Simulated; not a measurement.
System: TlI.

Input

```
crystal:
  lattice:
    - [4.198, 0.0, 0.0]
    - [0.0, 4.198, 0.0]
    - [0.0, 0.0, 4.198]
  atoms:
    - { symbol: Tl, position: [0.0, 0.0, 0.0] }
    - { symbol: I, position: [0.5, 0.5, 0.5] }
basis:
  ecutwfc: 420
kpoints:
  mp_grid: { grid: [6, 6, 6] }
hamiltonian:
  xc: pbe
  dispersion: d3bj
scf:
  occupations: { method: gaussian, width: 0.02 }
output:
  forces: true
  stress: true
  eigenvalues: true
  write_density: true
  write_potential: true
  elf: true
  volumetric_format: npy
relax:
  adjacent_minimum: "off"
  f_tol: 0.005
  max_steps: 80
  cell: { stress_tol: 0.05 }
```

Command:

```sh
dft run input.yaml --threads 1 --pin off --max-ram 2560MiB --backend cpu --events-out ev --progress --plain --runs-dir out
```

Below, planes, directions and counts refer to the conventional cell (a = 4.20 Å, b = 4.20 Å, c = 4.20 Å, α = 90.00°, β = 90.00°, γ = 90.00°).

The fields are those of the relaxed geometry.

Space group Pm-3m.

Theory: DFT PBE+D3(BJ), scalar-relativistic, plane waves, PAW.

Question: What can the converged valence pseudo-density and electron localisation function tell about the bonding?

Answer: Tl–I (3.63 Å): ρ at the midpoint is about 0.09 e/Å³; the ELF peaks at about 0.75 in the valence shell of I, 1.3 Å from its nucleus, and drops to about 0.10 between the two atoms.

Question: Does the calculation make it a metal, or give it a gap?

Answer: It is gapped, with a Kohn–Sham gap of 1.6 eV on the k-point mesh (the band edges may lie off the mesh, which would make the gap smaller).

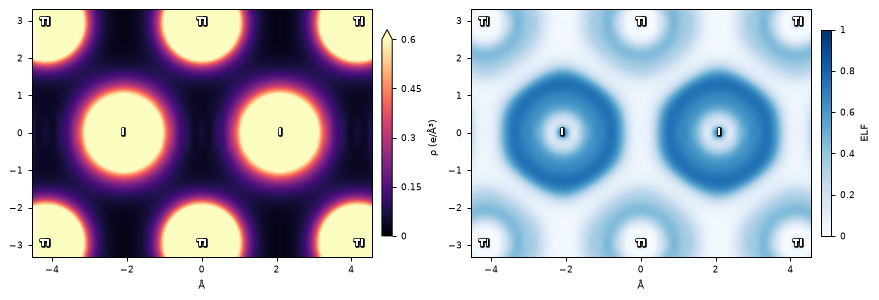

Computed valence pseudo-density and electron localisation function on the (110) plane of the conventional cell, in this order. 

The density is the valence pseudo-density of a PAW calculation; it isn't the true density close to the nuclei.

A run of the PBE+D3(BJ) cell relaxation behind this (2 atoms in its input) took 6.1 s on one thread (processor not recorded). The program was a development build.
